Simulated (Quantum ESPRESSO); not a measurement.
# BeTe: electron bands

BeTe (space group F4̄3m, No. 216); a = 5.540 Å. The plot shows bands calculated in Quantum ESPRESSO with the PBE functional (a plane-wave cutoff of 1034 eV). Dots are the computed points. Zero is the top of the valence band.

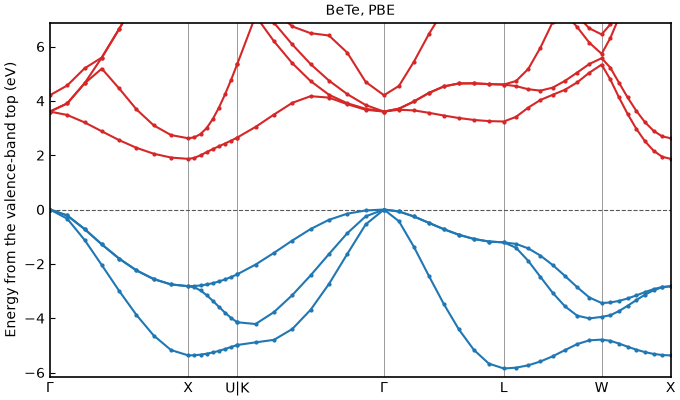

**Where on the path does the valence band peak?** At Γ.

**Where does the lowest empty state lie?** At X.

**Is the gap on this path direct, and how large is it?** Indirect, 1.86 eV; the smallest vertical gap is 3.61 eV.

PBE as a rule gives too small a gap, so the measured one is probably larger. Spin–orbit coupling is left out; with Te in the crystal it would split and shift some of these bands, gaps included.

Wall times in the study that this comes from, which may hold more runs than are used here (Quantum ESPRESSO's pw.x, PBE, BeTe, 2 atoms, cutoff 76 Ry), all on 4 MPI ranks of Arm Neoverse V2, shared host:

| run | k-mesh | wall time |
| --- | --- | --- |
| SCF | 6×6×6 | 4 s |
| bands at fixed density | – | 3.8 s |

Each time is that of one step. Some steps read the files of earlier runs, which need not all be listed here.

[This study's Quantum ESPRESSO runs used version 7.5.]
